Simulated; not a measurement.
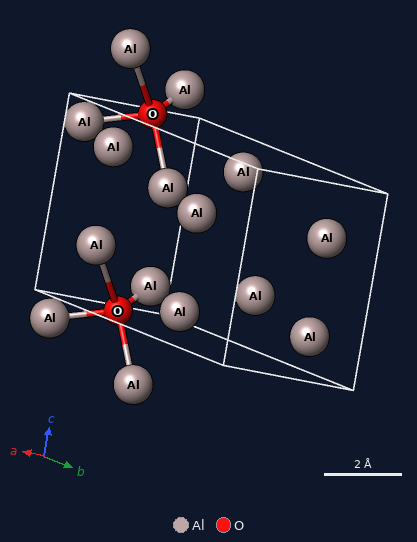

*The input geometry (ball-and-stick view of the cell of the calculation, seen at an oblique angle).*

**Single-point calculation of Al₈O**

- system: Al₈O (defect cell, 9 atoms in the cell)
- method: DFT PBEsol+D3(BJ), scalar-relativistic, plane waves, PAW, PAW set soft_1, no spin polarisation

The structure derives from a Materials Project entry. Figures and captions count atoms from 1; the log counts them from 0 in places.

### The input
```yaml
crystal:
  lattice:
    - [1.3949560582, -2.4161347672, -4.6470928961]
    - [1.3949560582, -2.4161347672, 4.6470928961]
    - [-5.579824233, 1.0e-10, 0.0]
  atoms:
    - { symbol: Al, position: [0.9583333333, 0.7083333333, 0.1666666667] }
    - { symbol: Al, position: [0.4583333333, 0.2083333333, 0.1666666667] }
    - { symbol: Al, position: [0.9583333333, 0.7083333333, 0.6666666667] }
    - { symbol: Al, position: [0.4583333333, 0.2083333333, 0.6666666667] }
    - { symbol: Al, position: [0.0416666667, 0.2916666667, 0.3333333333] }
    - { symbol: Al, position: [0.5416666667, 0.7916666667, 0.3333333333] }
    - { symbol: Al, position: [0.0416666667, 0.2916666667, 0.8333333333] }
    - { symbol: Al, position: [0.5416666667, 0.7916666667, 0.8333333333] }
    - { symbol: O, position: [0.5416988329, 0.1250321663, 6.43325e-05] }
basis:
  ecutwfc: 420
kpoints:
  mp_grid: { grid: [8, 8, 8] }
hamiltonian:
  xc: pbesol
  pseudopotentials: { kind: paw, paw: { folder: soft_1 } }
  dispersion: d3bj
scf:
  occupations: { method: gaussian, width: 0.15 }
output:
  forces: true
  stress: true
  eigenvalues: true
  write_density: true
  write_potential: true
  elf: true
  volumetric_format: npy
```

Launch command:
```bash
dft run input.yaml --threads 4 --pin off --max-ram 8192MiB --backend cpu --events-out ev --progress --plain --runs-dir out
```

### What the program printed
```
Warning: [file] the record states the generating functional pbe (its physics header spells it `PBE`), which answers neither for hamiltonian.xc's functional nor for the pbesol family's — results may be inconsistent (PPs are generated against a specific XC)
Warning: [file] the record states the generating functional pbe (its physics header spells it `PBE`), which answers neither for hamiltonian.xc's functional nor for the pbesol family's — results may be inconsistent (PPs are generated against a specific XC)
Engine: dft, x86_64-unknown-linux-gnu
Pseudopotentials: kind: paw
Pseudopotential: Al, paw, valence charge 3, recommended cutoff 420 eV (normal), [file]
Pseudopotential: O, paw, valence charge 6, recommended cutoff 420 eV (normal), [file]
Functional definition: PBEsol
  exchange = pbesol_x
  correlation = pbesol_c
Crystal: 9 atoms, lattice volume = 125.301 Å³
Basis set: ecut = 420 eV, 2455 PW (Γ), exchange–correlation on 80×80×80 points (8 copies of the dense FFT grid, shifted against one another)
Bands: 24, of which v1, the nominal top of the filled ones, is band 15 counted from 1 (14 counted from 0)
Symmetry: 1 space group operations
Space group: P1 (ITA 1), of the structure as read, at distance tolerance 5.0e-5 Å
k-points: 260 of 512 (time reversal used)
Non-local potential: Al, projectors of the file, l = 0: 2, l = 1: 2, l = 2: 1
Non-local potential: O, projectors of the file, l = 0: 2, l = 1: 2, l = 2: 1
PAW form: soft (Blöchl's): semilocal exchange-correlation on the pseudo side does not see the compensation charge
PAW frozen core: Al, regenerated for the run's functional, and the local potential with it (the file was generated under x = pbe(κ = 0.804, μ = 0.2195149727645171), c = pbe(β = 0.06672455060314922))
PAW frozen core: O, regenerated for the run's functional, and the local potential with it (the file was generated under x = pbe(κ = 0.804, μ = 0.2195149727645171), c = pbe(β = 0.06672455060314922))
PAW one-centre angular grid: Al, 110 points (default); XC on 64 Gauss nodes
PAW one-centre angular grid: O, 110 points (default); XC on 64 Gauss nodes
Initial density: superposition of atomic densities (chi_scale 0.1, normalization cell, long waves kept (reshape's long-wave potential 0.19 eV rms))
Initial wavefunctions: pseudopotential atomic-orbital guess
Functional: x = pbesol(κ = 0.804, μ = 0.12345679012345678), c = pbesol(β = 0.046)
SCF iter   1: F=—  HF=-4751.963453 eV  |F-HF|=—  |Δ(HF+E_count)|=         —  Δρ=5.28e-2  dr2=5.27e0  ethr=3.10e-3  ⟨swp⟩=7.6  Hψ=38945  notcnv=0  defer=1
preconditioner: auto → Kerker (q_TF=auto, 2.150 Å⁻¹)  [metal: Δε(μ)=0.006 eV  Ē_g=7.716 eV  σ=0.150 eV  W_gap=0.02  n_scr=16 (ndim 8)  ℏωp=17.6 eV  f_vac=0.000  D(μ)=3.52/eV (n_scr^D=18)]
SCF iter   2: F=—  HF=-4750.714188 eV  |F-HF|=—  |Δ(HF+E_count)|=    1.25e0  Δρ=3.03e-2  dr2=2.02e0  ethr=3.10e-3  ⟨swp⟩=3.0  Hψ=13770  notcnv=0  defer=635
SCF iter   3: F=—  HF=-4749.923263 eV  |F-HF|=—  |Δ(HF+E_count)|=   7.91e-1  Δρ=6.62e-3  dr2=7.69e-2  ethr=3.10e-3  ⟨swp⟩=2.5  Hψ=11364  notcnv=0  defer=635
SCF iter   4: F=—  HF=-4749.908065 eV  |F-HF|=—  |Δ(HF+E_count)|=   1.52e-2  Δρ=6.10e-3  dr2=2.82e-2  ethr=2.56e-4  ⟨swp⟩=2.1  Hψ=12833  notcnv=0  defer=620
SCF iter   5: F=—  HF=-4749.900743 eV  |F-HF|=—  |Δ(HF+E_count)|=   7.32e-3  Δρ=7.21e-4  dr2=5.96e-4  ethr=9.40e-5  ⟨swp⟩=2.2  Hψ=8773  notcnv=0  defer=615
SCF iter   6: F=—  HF=-4749.900575 eV  |F-HF|=—  |Δ(HF+E_count)|=   1.68e-4  Δρ=1.19e-4  dr2=1.98e-5  ethr=1.99e-6  ⟨swp⟩=2.1  Hψ=9147  notcnv=0  defer=615
SCF iter   7: F=—  HF=-4749.900561 eV  |F-HF|=—  |Δ(HF+E_count)|=   1.42e-5  Δρ=1.92e-5  dr2=5.15e-7  ethr=6.59e-8  ⟨swp⟩=2.6  Hψ=9971  notcnv=0  defer=615
SCF iter   8: F=-4749.900561 eV  HF=-4749.900561 eV  |F-HF|=6.56e-9  |Δ(HF+E_count)|=   1.43e-7  Δρ=3.93e-6  dr2=1.18e-8  ethr=3.33e-10  ⟨swp⟩=16.2  Hψ=50835  notcnv=0
SCF 1 converged in 8 iterations: F = -4749.900561 eV  dr2 = 1.18e-8
  greatest PAW one-centre occupation: 0.930 electrons in one spin orbital (limit 2), on the Al atom at site 1 (counted from 0), in its partial waves of l = 2
SCF converged after 8 iterations
Free energy (F): -4749.900561 eV
Harris-Foulkes:  -4749.900561 eV  (|F-HF|=6.56e-9)
Internal energy: -4749.861219 eV  (E = F + TS)
E sigma→0 (E₀):  -4749.880890 eV
Entropy (-TS):   -0.039341 eV (-4.371 meV/atom)
Fermi energy:    9.138585 eV
--- Per-component energies (eV) ---
  E_band       = 82.217490
  E_kinetic    = 379.623419
  E_local      = -556.180302  (includes V_loc(G=0)·N_el)
  E_nonlocal   = 145.432355
  E_hartree    = 264.131349
  E_xc         = -378.121013
  E_vxc        = -335.485960  (∫ρ·V_xc dr)
  E_paw        = -3818.453514  (= ΣΔE_a)
  E_vpaw       = -79.434152  (= ΣTr[D̂ρ^β])
  E_aug_tail   = 0.000818  (compensation charges beyond the density's cutoff)
  E_ewald      = -783.623758
  E_disp       = -2.858974  (pairwise vdW)
  E_core_change = 0.188400  (= ΣΔE_core)
  E_smearing   = -0.039341  (= −TS)
  E_closure    = 0.000000  (closes the sum)
  Σ components = -4749.900561   (vs F -4749.900561, Δ=0.00e0)
--- Forces (eV/Å), atoms counted from 1 ---
  atom   1  Al     0.17771375    -1.00033053     0.23781408
  atom   2  Al   -43.76930478    -0.11768834    36.48064965
  atom   3  Al     0.19609813     1.04364528     0.24808978
  atom   4  Al     0.69604235     0.00870093     0.17997580
  atom   5  Al    -0.29837708    -0.69455689    -0.44713262
  atom   6  Al    -0.59527526     0.19490839    -0.30717396
  atom   7  Al     0.38645441    -0.46971759    -0.09693458
  atom   8  Al     0.37500028     0.73985935    -1.37195644
  atom   9  O     42.83173155     0.29516519   -34.92340138
  max |Σ_I F_I| component: 8.33e-5 eV/Å
--- Stress (GPa, compression-positive) ---
       55.654291      -0.374159     -41.447209
       -0.374157       9.348307       1.899704
      -41.447234       1.899706      40.574662
  P = ⅓ Tr σ = 35.1924 GPa (351.924 kbar)
--- Band table (eV; the first three rows and the last of 260) ---
  k-point 0: bands = ["-13.3616", "-1.7678", "-0.4261", "-0.1807", "0.5290", "3.9005", "4.4371", "4.4452", "4.7849", "5.1380", "5.3613", "5.4873", "5.6206", "6.7034", "7.1429", "8.3942", "8.8551", "10.2452", "11.1799", "11.3530", "12.7358", "15.4095", "16.2318", "16.3867"]
  k-point 1: bands = ["-13.3605", "-1.7483", "-0.4187", "-0.1615", "0.5173", "3.1063", "4.3937", "4.6324", "4.6723", "5.3507", "5.5309", "5.7615", "6.1621", "6.6043", "7.1180", "8.5480", "9.0779", "9.7976", "10.5813", "12.2716", "13.3665", "14.8043", "14.8536", "15.1430"]
  k-point 2: bands = ["-13.3579", "-1.6951", "-0.4070", "-0.1113", "0.4936", "2.2707", "4.2254", "4.4023", "4.6260", "5.5257", "5.7598", "5.9587", "7.0488", "7.3126", "7.5276", "8.7044", "8.8392", "9.3636", "10.9203", "13.0915", "13.1706", "13.2443", "13.9002", "14.5026"]
  k-point 259: bands = ["-13.3472", "-1.0522", "-0.8125", "-0.0858", "0.8778", "1.6697", "2.5942", "2.8164", "3.8428", "4.2581", "7.7273", "8.2183", "8.3898", "8.5561", "9.5642", "10.0700", "10.3881", "10.6862", "12.3012", "12.6772", "12.8440", "13.3828", "13.7948", "13.8282"]
```

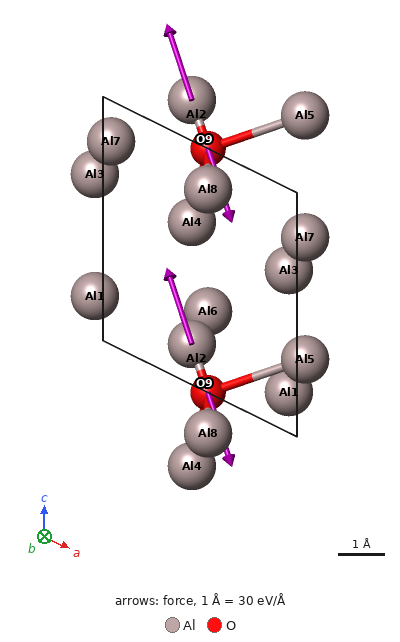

*Forces on the atoms as pink arrows (ball-and-stick view of the cell of the calculation, along the b axis; atoms are numbered from 1 in the order of the input); the smallest are left out.*

The largest act on Al2 (56.98 eV/Å); O9 (55.27 eV/Å). The geometry is not a stationary point of this energy.

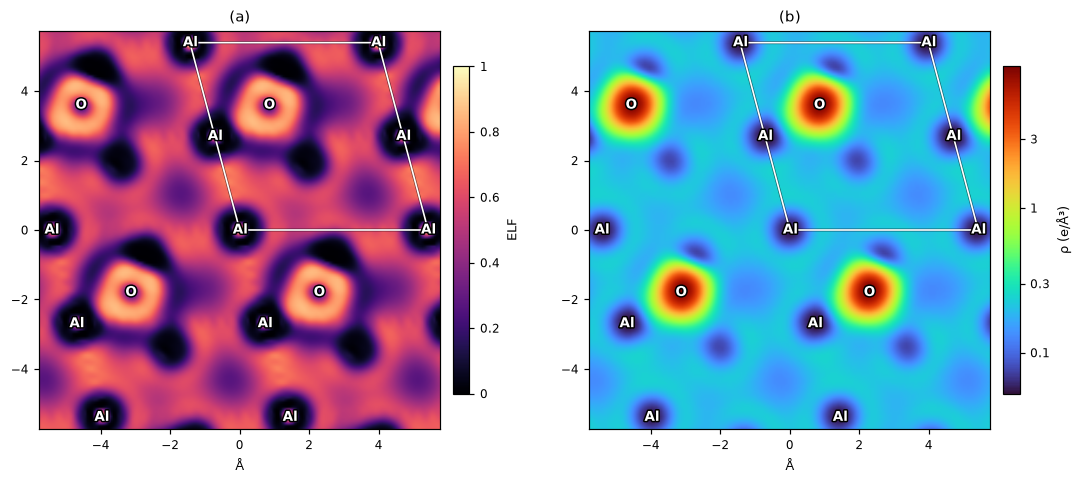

*(a) electron localisation function; (b) valence electron density on the (100) plane of the calculation cell.*

The section cuts through Al and O sites. Away from the nuclei the density in this plane falls to 0.13 e/Å³ at its lowest. The fields are those of the smooth PAW valence density.

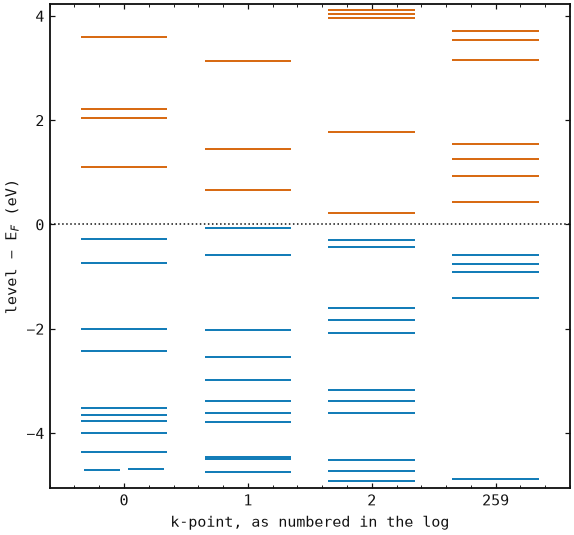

*Kohn–Sham levels near the Fermi level (dotted) at the few k-points that the log prints; levels within 0.02 eV of each other stand side by side.*

The system is metallic on the full mesh.

### Summary

| quantity | value |
| --- | --- |
| outcome | converged |
| electrons treated | 30 |
| free energy | −4749.9006 eV |
| Fermi energy | 9.139 eV |
| gap on the k-point mesh | none (metallic) |
| pressure | 35.19 GPa |
| largest force (length of the vector) | 56.979 eV/Å |
| hardware | 4 threads of Intel Xeon (Sapphire Rapids), 32 GiB of memory available, shared host |
| wall time | 14 s (CPU time 56 s) |
| peak memory | 0.95 GiB |

### Notes

Warnings of the run: the PAW datasets were made with another functional.
